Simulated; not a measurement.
# Ga2O3 (R-3c): the host for defect calculations, part 2 of 3

Before any defect goes in: Ga2O3 (R-3c) at rest, and how it screens a charge.

Plane-wave PAW DFT, PBEsol; relaxation of the host's cell and atoms (the session's first sound run).

So far. Step 3 (Dielectric tensors of the host): The principal values of the electronic dielectric tensor are 4.35, 4.48 and 4.48. The principal values of the static dielectric tensor are 13.06, 13.06 and 18.86.

## Step 5: Self-consistent run

This step: plane-wave PAW DFT, PBEsol; single point of the defect-free supercell, a test of its k-points.

System of this step: Ga2O3 (R-3c). The cell holds 80 atoms: 32 Ga and 48 O. Cell: a = 10.664 Å, b = 10.664 Å, c = 10.664 Å, α = 55.9°, β = 55.9°, γ = 55.9°.

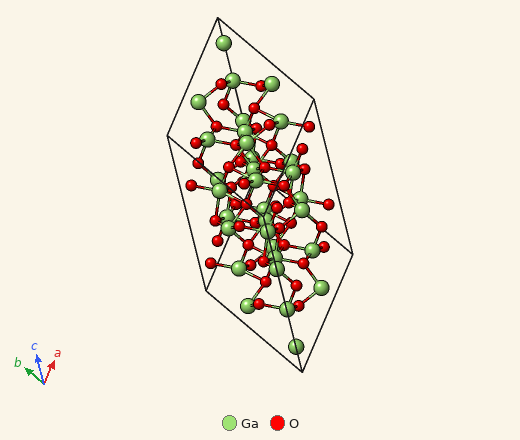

The cell of this step (gallium green, oxygen red). Bonds to atoms that aren't drawn are left out.

File pristine.sampling/input.yaml:

```yaml
crystal:
  lattice:
    - [5.0004939056, 2.8870365358, 8.9651023865]
    - [-5.0004939056, 2.8870365358, 8.9651023865]
    - [0.0, -5.7740729716, 8.9651024187]
  atoms:
    - { symbol: Ga, position: [0.4278564282, 0.4278564282, 0.4278564282] }
    - { symbol: Ga, position: [0.3221435718, 0.3221435718, 0.3221435718] }
    - { symbol: Ga, position: [0.0721435718, 0.0721435718, 0.0721435718] }
    - { symbol: Ga, position: [0.1778564282, 0.1778564282, 0.1778564282] }
    - { symbol: O, position: [0.375, 0.2235983088, 0.0264016912] }
    - { symbol: O, position: [0.2235983088, 0.0264016912, 0.375] }
    - { symbol: O, position: [0.0264016912, 0.375, 0.2235983088] }
    - { symbol: O, position: [0.125, 0.2764016913, 0.4735983088] }
    - { symbol: O, position: [0.4735983088, 0.125, 0.2764016913] }
    - { symbol: O, position: [0.2764016913, 0.4735983088, 0.125] }
    - { symbol: Ga, position: [0.4278564282, 0.4278564282, 0.9278564282] }
    - { symbol: Ga, position: [0.3221435718, 0.3221435718, 0.8221435718] }
    - { symbol: Ga, position: [0.0721435718, 0.0721435718, 0.5721435718] }
    - { symbol: Ga, position: [0.1778564282, 0.1778564282, 0.6778564282] }
    - { symbol: O, position: [0.375, 0.2235983088, 0.5264016912] }
    - { symbol: O, position: [0.2235983088, 0.0264016912, 0.875] }
    - { symbol: O, position: [0.0264016912, 0.375, 0.7235983088] }
    - { symbol: O, position: [0.125, 0.2764016913, 0.9735983088] }
    - { symbol: O, position: [0.4735983088, 0.125, 0.7764016912] }
    - { symbol: O, position: [0.2764016913, 0.4735983088, 0.625] }
    - { symbol: Ga, position: [0.4278564282, 0.9278564282, 0.4278564282] }
    - { symbol: Ga, position: [0.3221435718, 0.8221435718, 0.3221435718] }
    - { symbol: Ga, position: [0.0721435718, 0.5721435718, 0.0721435718] }
    - { symbol: Ga, position: [0.1778564282, 0.6778564282, 0.1778564282] }
    - { symbol: O, position: [0.375, 0.7235983088, 0.0264016912] }
    - { symbol: O, position: [0.2235983088, 0.5264016912, 0.375] }
    - { symbol: O, position: [0.0264016912, 0.875, 0.2235983088] }
    - { symbol: O, position: [0.125, 0.7764016912, 0.4735983088] }
    - { symbol: O, position: [0.4735983088, 0.625, 0.2764016913] }
    - { symbol: O, position: [0.2764016913, 0.9735983088, 0.125] }
    - { symbol: Ga, position: [0.4278564282, 0.9278564282, 0.9278564282] }
    - { symbol: Ga, position: [0.3221435718, 0.8221435718, 0.8221435718] }
    - { symbol: Ga, position: [0.0721435718, 0.5721435718, 0.5721435718] }
    - { symbol: Ga, position: [0.1778564282, 0.6778564282, 0.6778564282] }
    - { symbol: O, position: [0.375, 0.7235983088, 0.5264016912] }
    - { symbol: O, position: [0.2235983088, 0.5264016912, 0.875] }
    - { symbol: O, position: [0.0264016912, 0.875, 0.7235983088] }
    - { symbol: O, position: [0.125, 0.7764016912, 0.9735983088] }
    - { symbol: O, position: [0.4735983088, 0.625, 0.7764016912] }
    - { symbol: O, position: [0.2764016913, 0.9735983088, 0.625] }
    - { symbol: Ga, position: [0.9278564282, 0.4278564282, 0.4278564282] }
    - { symbol: Ga, position: [0.8221435718, 0.3221435718, 0.3221435718] }
    - { symbol: Ga, position: [0.5721435718, 0.0721435718, 0.0721435718] }
    - { symbol: Ga, position: [0.6778564282, 0.1778564282, 0.1778564282] }
    - { symbol: O, position: [0.875, 0.2235983088, 0.0264016912] }
    - { symbol: O, position: [0.7235983088, 0.0264016912, 0.375] }
    - { symbol: O, position: [0.5264016912, 0.375, 0.2235983088] }
    - { symbol: O, position: [0.625, 0.2764016913, 0.4735983088] }
    - { symbol: O, position: [0.9735983088, 0.125, 0.2764016913] }
    - { symbol: O, position: [0.7764016912, 0.4735983088, 0.125] }
    - { symbol: Ga, position: [0.9278564282, 0.4278564282, 0.9278564282] }
    - { symbol: Ga, position: [0.8221435718, 0.3221435718, 0.8221435718] }
    - { symbol: Ga, position: [0.5721435718, 0.0721435718, 0.5721435718] }
    - { symbol: Ga, position: [0.6778564282, 0.1778564282, 0.6778564282] }
    - { symbol: O, position: [0.875, 0.2235983088, 0.5264016912] }
    - { symbol: O, position: [0.7235983088, 0.0264016912, 0.875] }
    - { symbol: O, position: [0.5264016912, 0.375, 0.7235983088] }
    - { symbol: O, position: [0.625, 0.2764016913, 0.9735983088] }
    - { symbol: O, position: [0.9735983088, 0.125, 0.7764016912] }
    - { symbol: O, position: [0.7764016912, 0.4735983088, 0.625] }
    - { symbol: Ga, position: [0.9278564282, 0.9278564282, 0.4278564282] }
    - { symbol: Ga, position: [0.8221435718, 0.8221435718, 0.3221435718] }
    - { symbol: Ga, position: [0.5721435718, 0.5721435718, 0.0721435718] }
    - { symbol: Ga, position: [0.6778564282, 0.6778564282, 0.1778564282] }
    - { symbol: O, position: [0.875, 0.7235983088, 0.0264016912] }
    - { symbol: O, position: [0.7235983088, 0.5264016912, 0.375] }
    - { symbol: O, position: [0.5264016912, 0.875, 0.2235983088] }
    - { symbol: O, position: [0.625, 0.7764016912, 0.4735983088] }
    - { symbol: O, position: [0.9735983088, 0.625, 0.2764016913] }
    - { symbol: O, position: [0.7764016912, 0.9735983088, 0.125] }
    - { symbol: Ga, position: [0.9278564282, 0.9278564282, 0.9278564282] }
    - { symbol: Ga, position: [0.8221435718, 0.8221435718, 0.8221435718] }
    - { symbol: Ga, position: [0.5721435718, 0.5721435718, 0.5721435718] }
    - { symbol: Ga, position: [0.6778564282, 0.6778564282, 0.6778564282] }
    - { symbol: O, position: [0.875, 0.7235983088, 0.5264016912] }
    - { symbol: O, position: [0.7235983088, 0.5264016912, 0.875] }
    - { symbol: O, position: [0.5264016912, 0.875, 0.7235983088] }
    - { symbol: O, position: [0.625, 0.7764016912, 0.9735983088] }
    - { symbol: O, position: [0.9735983088, 0.625, 0.7764016912] }
    - { symbol: O, position: [0.7764016912, 0.9735983088, 0.625] }
basis:
  ecutwfc: 420
  xc_grid: 2
hamiltonian:
  xc: pbesol
kpoints:
  mp_grid: { grid: [1, 1, 1], shift: [0.25, 0.25, 0.25] }
scf:
  occupations: { method: fermi_dirac, width: 0.01 }
  max_iter: 80
```

Run with:

```sh
dft run input.yaml --threads 8 --pin off --max-ram 22609MiB --backend cpu --events-out ev --progress --plain --runs-dir out
```

Numbers of over 12 decimals in the logs are rounded to 6 here.

What it wrote:

```text
[...]
Crystal: 80 atoms, lattice volume = 776.554 Å³
Basis set: ecut = 420 eV, 15215 PW (Γ), exchange–correlation on 144×144×144 points (8 copies of the dense FFT grid, shifted against one another)
Bands: 432, of which v1, the nominal top of the filled ones, is band 352 counted from 1 (351 counted from 0)
Symmetry: 96 space group operations
[...]
k-points: 1
[...]
SCF iter   1: F=—  HF=-146733.898923 eV  |F-HF|=—  |Δ(HF+E_count)|=         —  Δρ=1.66e-2  dr2=1.60e0  ethr=1.77e-3  ⟨swp⟩=6.0  Hψ=1611  notcnv=0
[...]
SCF iter   7: F=-146733.425706 eV  HF=-146733.425706 eV  |F-HF|=5.96e-8  |Δ(HF+E_count)|=   5.88e-9  Δρ=3.15e-6  dr2=7.06e-8  ethr=1.10e-10  ⟨swp⟩=3.0  Hψ=1014  notcnv=0
SCF 1 converged in 7 iterations: F = -146733.425706 eV  dr2 = 7.06e-8
[...]
SCF converged after 7 iterations
Free energy (F): -146733.425706 eV
[...]
Internal energy: -146733.425706 eV  (E = F + TS)
E sigma→0 (E₀):  -146733.425706 eV
Fermi energy:    10.485792 eV
[...]
```

Wall time 5.7 s (8 threads of Arm Neoverse V2, shared host); peak memory 1.9 GiB; 34 s of CPU time.

Numbers from this step:

| Property | Result |
| --- | --- |
| energy over dense mesh | 0.007784 eV/atom |

## Step 6: Defect free supercell relaxed from its symmetric sites

This cell, the one that will hold the defects, is built from the relaxed host. Its coarser k-points can move the atoms a little, so it is relaxed from the symmetric sites, as the reference for the test of stability.

This step: plane-wave PAW DFT, PBEsol; relaxation of the defect-free supercell from its symmetric sites.

pristine.symmetric/input.yaml, as its differences from pristine.sampling/input.yaml of step 5:

```diff
@@ -96 +96,12 @@
   max_iter: 80
+output:
+  forces: true
+relax:
+  f_tol: 0.01
+  max_steps: 60
+  escape_saddle: false
+checkpoint:
+  write: "../pristine.symmetric.run"
+  compress: false
+  write_wavefunctions: false
+  write_every: 100000
```

What it wrote:

```text
[...]
Crystal: 80 atoms, lattice volume = 776.554 Å³
Basis set: ecut = 420 eV, 15215 PW (Γ), exchange–correlation on 144×144×144 points (8 copies of the dense FFT grid, shifted against one another)
Bands: 432, of which v1, the nominal top of the filled ones, is band 352 counted from 1 (351 counted from 0)
Symmetry: 96 space group operations
[...]
k-points: 1
[...]
SCF iter   1: F=—  HF=-146733.898923 eV  |F-HF|=—  |Δ(HF+E_count)|=         —  Δρ=1.66e-2  dr2=1.60e0  ethr=1.77e-3  ⟨swp⟩=6.0  Hψ=1611  notcnv=0
[...]
SCF iter   7: F=-146733.425706 eV  HF=-146733.425706 eV  |F-HF|=5.98e-8  |Δ(HF+E_count)|=   1.53e-8  Δρ=3.14e-6  dr2=6.98e-8  ethr=3.55e-10  ⟨swp⟩=4.0  Hψ=1377  notcnv=0
SCF 1 converged in 7 iterations: F = -146733.425706 eV  dr2 = 6.98e-8
[...]
relax step   1: F+E_penalty+E_count = -146733.42570596 eV  Δ(F+E_penalty+E_count) = +0.000e0 eV  max|allowed force component| = 2.964e-2 eV/Å  Δτ_max = 0.0000 Å  (7 SCF iters, dr2 threshold 2.50e-6 eV, accepted)
[...]
SCF iter   5: F=-146733.426799 eV  HF=-146733.426799 eV  |F-HF|=3.10e-8  |Δ(HF+E_count)|=   1.74e-7  Δρ=1.95e-6  dr2=3.35e-8  ethr=1.42e-11  ⟨swp⟩=3.0  Hψ=1587  notcnv=0
SCF 2 converged in 5 iterations: F = -146733.426799 eV  dr2 = 3.35e-8
relax step   2: F+E_penalty+E_count = -146733.42679880 eV  Δ(F+E_penalty+E_count) = -1.093e-3 eV  max|allowed force component| = 8.400e-3 eV/Å  Δτ_max = 0.0014 Å  (5 SCF iters, accepted)
SCF converged after 5 iterations
Free energy (F): -146733.426799 eV
[...]
Internal energy: -146733.426799 eV  (E = F + TS)
E sigma→0 (E₀):  -146733.426799 eV
Fermi energy:    10.485556 eV
[...]
--- Forces (eV/Å), atoms counted from 1 ---
  atom   1  Ga    -0.00000000     0.00000000     0.00840023
  atom   2  Ga    -0.00000000    -0.00000000    -0.00840023
  atom   3  Ga     0.00000000    -0.00000000    -0.00840023
  atom   4  Ga     0.00000000     0.00000000     0.00840023
  atom   5  O      0.00365137    -0.00632436     0.00000000
  atom   6  O     -0.00730274     0.00000000    -0.00000000
  atom   7  O      0.00365137     0.00632436    -0.00000000
  atom   8  O     -0.00365137     0.00632436    -0.00000000
  atom   9  O     -0.00365137    -0.00632436     0.00000000
  atom  10  O      0.00730274    -0.00000000     0.00000000
  atom  11  Ga    -0.00000000     0.00000000     0.00840023
  atom  12  Ga    -0.00000000    -0.00000000    -0.00840023
  atom  13  Ga     0.00000000    -0.00000000    -0.00840023
  atom  14  Ga     0.00000000     0.00000000     0.00840023
  atom  15  O      0.00365137    -0.00632436     0.00000000
  atom  16  O     -0.00730274     0.00000000     0.00000000
  atom  17  O      0.00365137     0.00632436    -0.00000000
  atom  18  O     -0.00365137     0.00632436    -0.00000000
  atom  19  O     -0.00365137    -0.00632436     0.00000000
  atom  20  O      0.00730274    -0.00000000     0.00000000
  atom  21  Ga    -0.00000000     0.00000000     0.00840023
  atom  22  Ga    -0.00000000    -0.00000000    -0.00840023
  atom  23  Ga     0.00000000    -0.00000000    -0.00840023
  atom  24  Ga     0.00000000     0.00000000     0.00840023
  atom  25  O      0.00365137    -0.00632436     0.00000000
  atom  26  O     -0.00730274     0.00000000    -0.00000000
  atom  27  O      0.00365137     0.00632436    -0.00000000
  atom  28  O     -0.00365137     0.00632436    -0.00000000
  atom  29  O     -0.00365137    -0.00632436     0.00000000
  atom  30  O      0.00730274    -0.00000000     0.00000000
  atom  31  Ga    -0.00000000     0.00000000     0.00840023
  atom  32  Ga    -0.00000000    -0.00000000    -0.00840023
  atom  33  Ga     0.00000000    -0.00000000    -0.00840023
  atom  34  Ga     0.00000000     0.00000000     0.00840023
  atom  35  O      0.00365137    -0.00632436     0.00000000
  atom  36  O     -0.00730274     0.00000000    -0.00000000
  atom  37  O      0.00365137     0.00632436    -0.00000000
  atom  38  O     -0.00365137     0.00632436    -0.00000000
  atom  39  O     -0.00365137    -0.00632436     0.00000000
  atom  40  O      0.00730274    -0.00000000    -0.00000000
[...]
atom  69  O     -0.00365137    -0.00632436     0.00000000
  atom  70  O      0.00730274    -0.00000000    -0.00000000
  atom  71  Ga    -0.00000000     0.00000000     0.00840023
  atom  72  Ga    -0.00000000    -0.00000000    -0.00840023
  atom  73  Ga     0.00000000    -0.00000000    -0.00840023
  atom  74  Ga     0.00000000     0.00000000     0.00840023
  atom  75  O      0.00365137    -0.00632436     0.00000000
  atom  76  O     -0.00730274    -0.00000000    -0.00000000
  atom  77  O      0.00365137     0.00632436    -0.00000000
  atom  78  O     -0.00365137     0.00632436    -0.00000000
  atom  79  O     -0.00365137    -0.00632436     0.00000000
  atom  80  O      0.00730274    -0.00000000    -0.00000000
  max |Σ_I F_I| component: 1.91e-17 eV/Å
--- Relaxed structure (2 steps of the walk, 2 accepted, 0 SCFs on fresh bases) ---
  F+E_penalty+E_count = -146733.42679880 eV   max|allowed force component| = 8.400e-3 eV/Å
  atoms:
    - { symbol: Ga, position: [0.427819, 0.427819, 0.427819] }
    - { symbol: Ga, position: [0.322181, 0.322181, 0.322181] }
    - { symbol: Ga, position: [0.072181, 0.072181, 0.072181] }
    - { symbol: Ga, position: [0.177819, 0.177819, 0.177819] }
    - { symbol: O, position: [0.375, 0.223455, 0.026545] }
    - { symbol: O, position: [0.223455, 0.026545, 0.375] }
    - { symbol: O, position: [0.026545, 0.375, 0.223455] }
    - { symbol: O, position: [0.125000, 0.276545, 0.473455] }
    - { symbol: O, position: [0.473455, 0.125000, 0.276545] }
    - { symbol: O, position: [0.276545, 0.473455, 0.125000] }
    - { symbol: Ga, position: [0.427819, 0.427819, 0.927819] }
    - { symbol: Ga, position: [0.322181, 0.322181, 0.822181] }
    - { symbol: Ga, position: [0.072181, 0.072181, 0.572181] }
    - { symbol: Ga, position: [0.177819, 0.177819, 0.677819] }
    - { symbol: O, position: [0.375, 0.223455, 0.526545] }
    - { symbol: O, position: [0.223455, 0.026545, 0.875000] }
    - { symbol: O, position: [0.026545, 0.375, 0.723455] }
    - { symbol: O, position: [0.125000, 0.276545, 0.973455] }
    - { symbol: O, position: [0.473455, 0.125, 0.776545] }
    - { symbol: O, position: [0.276545, 0.473455, 0.625000] }
    - { symbol: Ga, position: [0.427819, 0.927819, 0.427819] }
    - { symbol: Ga, position: [0.322181, 0.822181, 0.322181] }
    - { symbol: Ga, position: [0.072181, 0.572181, 0.072181] }
    - { symbol: Ga, position: [0.177819, 0.677819, 0.177819] }
    - { symbol: O, position: [0.375000, 0.723455, 0.026545] }
    - { symbol: O, position: [0.223455, 0.526545, 0.375000] }
    - { symbol: O, position: [0.026545, 0.875, 0.223455] }
    - { symbol: O, position: [0.125000, 0.776545, 0.473455] }
    - { symbol: O, position: [0.473455, 0.625, 0.276545] }
    - { symbol: O, position: [0.276545, 0.973455, 0.125000] }
    - { symbol: Ga, position: [0.427819, 0.927819, 0.927819] }
    - { symbol: Ga, position: [0.322181, 0.822181, 0.822181] }
    - { symbol: Ga, position: [0.072181, 0.572181, 0.572181] }
    - { symbol: Ga, position: [0.177819, 0.677819, 0.677819] }
    - { symbol: O, position: [0.375, 0.723455, 0.526545] }
    - { symbol: O, position: [0.223455, 0.526545, 0.875] }
    - { symbol: O, position: [0.026545, 0.875000, 0.723455] }
    - { symbol: O, position: [0.125000, 0.776545, 0.973455] }
    - { symbol: O, position: [0.473455, 0.625000, 0.776545] }
    - { symbol: O, position: [0.276545, 0.973455, 0.625000] }
    - { symbol: Ga, position: [0.927819, 0.427819, 0.427819] }
    - { symbol: Ga, position: [0.822181, 0.322181, 0.322181] }
    - { symbol: Ga, position: [0.572181, 0.072181, 0.072181] }
    - { symbol: Ga, position: [0.677819, 0.177819, 0.177819] }
    - { symbol: O, position: [0.875000, 0.223455, 0.026545] }
    - { symbol: O, position: [0.723455, 0.026545, 0.375000] }
    - { symbol: O, position: [0.526545, 0.375000, 0.223455] }
    - { symbol: O, position: [0.625, 0.276545, 0.473455] }
    - { symbol: O, position: [0.973455, 0.125000, 0.276545] }
    - { symbol: O, position: [0.776545, 0.473455, 0.125] }
    - { symbol: Ga, position: [0.927819, 0.427819, 0.927819] }
    - { symbol: Ga, position: [0.822181, 0.322181, 0.822181] }
    - { symbol: Ga, position: [0.572181, 0.072181, 0.572181] }
    - { symbol: Ga, position: [0.677819, 0.177819, 0.677819] }
    - { symbol: O, position: [0.875, 0.223455, 0.526545] }
    - { symbol: O, position: [0.723455, 0.026545, 0.875] }
    - { symbol: O, position: [0.526545, 0.375, 0.723455] }
    - { symbol: O, position: [0.625, 0.276545, 0.973455] }
    - { symbol: O, position: [0.973455, 0.125000, 0.776545] }
    - { symbol: O, position: [0.776545, 0.473455, 0.625000] }
    - { symbol: Ga, position: [0.927819, 0.927819, 0.427819] }
    - { symbol: Ga, position: [0.822181, 0.822181, 0.322181] }
    - { symbol: Ga, position: [0.572181, 0.572181, 0.072181] }
    - { symbol: Ga, position: [0.677819, 0.677819, 0.177819] }
    - { symbol: O, position: [0.875, 0.723455, 0.026545] }
    - { symbol: O, position: [0.723455, 0.526545, 0.375] }
    - { symbol: O, position: [0.526545, 0.875000, 0.223455] }
    - { symbol: O, position: [0.625000, 0.776545, 0.473455] }
    - { symbol: O, position: [0.973455, 0.625000, 0.276545] }
    - { symbol: O, position: [0.776545, 0.973455, 0.125000] }
    - { symbol: Ga, position: [0.927819, 0.927819, 0.927819] }
    - { symbol: Ga, position: [0.822181, 0.822181, 0.822181] }
    - { symbol: Ga, position: [0.572181, 0.572181, 0.572181] }
    - { symbol: Ga, position: [0.677819, 0.677819, 0.677819] }
    - { symbol: O, position: [0.875, 0.723455, 0.526545] }
    - { symbol: O, position: [0.723455, 0.526545, 0.875] }
    - { symbol: O, position: [0.526545, 0.875000, 0.723455] }
    - { symbol: O, position: [0.625, 0.776545, 0.973455] }
    - { symbol: O, position: [0.973455, 0.625, 0.776545] }
    - { symbol: O, position: [0.776545, 0.973455, 0.625000] }
```

Run time: 12 s. Hardware: 8 threads; peak memory 2 GiB.

Hardly anything moved in the relaxation; the energy changed by under 0.2 meV an atom.

(Part 2 of 3 ends here.)

[Logs are printed without paths, hosts, clocks, repeated set-up lines and the standing remarks that a program may print on its own settings, such as how far it seeks lower states.]

[Hosts, paths, dates, database ids (printed as entryN), source tags and the programs' standing remarks are cut or masked in the printed files.]

[Runs of the host that timed out are not shown.]

[For some hosts the program warned that the k-mesh of the response run may be too coarse for force constants and the static dielectric constant; such warnings are not always shown.]
